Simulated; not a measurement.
# Cl vacancy in KCl: how the atoms around it move

A Cl vacancy in KCl, a crystal with space group Fm3̄m: charge state +1, in a supercell of 31 atoms. The atoms were relaxed with PBE.

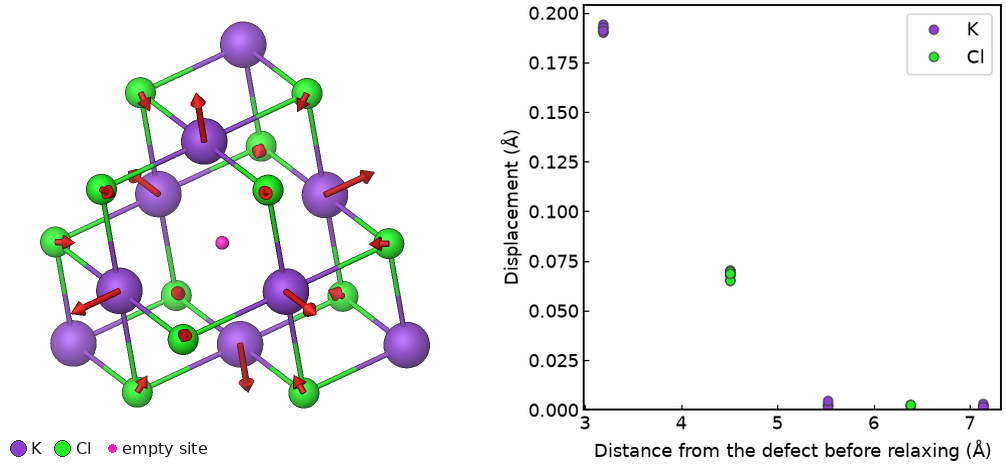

Left: the surroundings of the defect before relaxing, with arrows 8 times as long as the displacements. Right: how far each atom moves.

The nearest neighbours of the empty site are six K. Their distance from it grows from 3.19 to 3.38 Å on average. The largest displacement is 0.19 Å; beyond 5.5 Å, half the shortest distance between a defect and its periodic image, no atom moves by more than 0.01 Å.

The run (relaxation of atoms, PBE, K16Cl15, 31 atoms, charge +1, k-mesh 1×1×1, cutoff 420 eV) took 22 s on 4 threads of Arm Neoverse V1, shared host.
